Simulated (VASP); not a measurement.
# The band structure of CdS, by element

Hawleyite (CdS) (space group F4̄3m, No. 216), with a = 5.833 Å. Computed with PBE in VASP (a plane-wave cutoff of 350 eV and 6 × 6 × 6 k-points). The size of the dots shows how much of each state lies on each element, as shares of the weight projected on atoms.

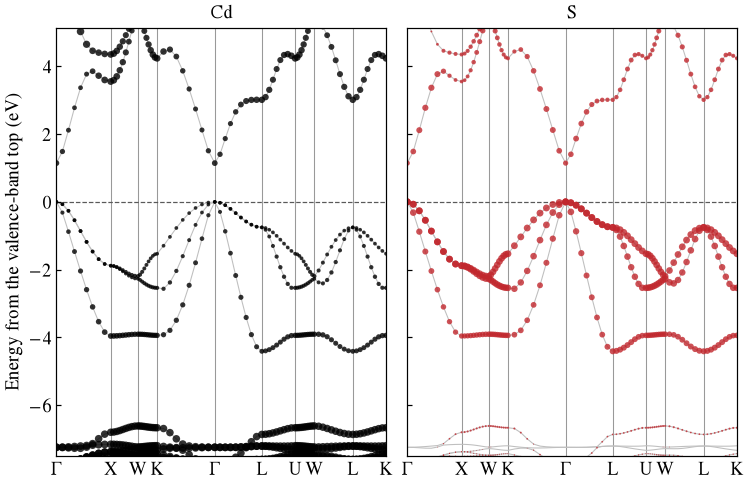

At the valence-band top, at Γ, 79 % of the weight lies on S and 21 % on Cd. At the conduction-band bottom, at Γ, 55 % of the weight lies on Cd and 45 % on S. Both band edges lie at Γ on this path. The gap is 1.14 eV and direct on this path, to within 0.01 eV. PBE as a rule gives too small a gap, so the measured one is probably larger. Spin–orbit coupling isn't included.

The run (VASP, SCF and bands, PBE, CdS, 2 atoms, k-mesh 6×6×6, cutoff 350 eV) took 10 s on 4 MPI ranks of Intel Xeon 6975P-C (Granite Rapids), shared host.
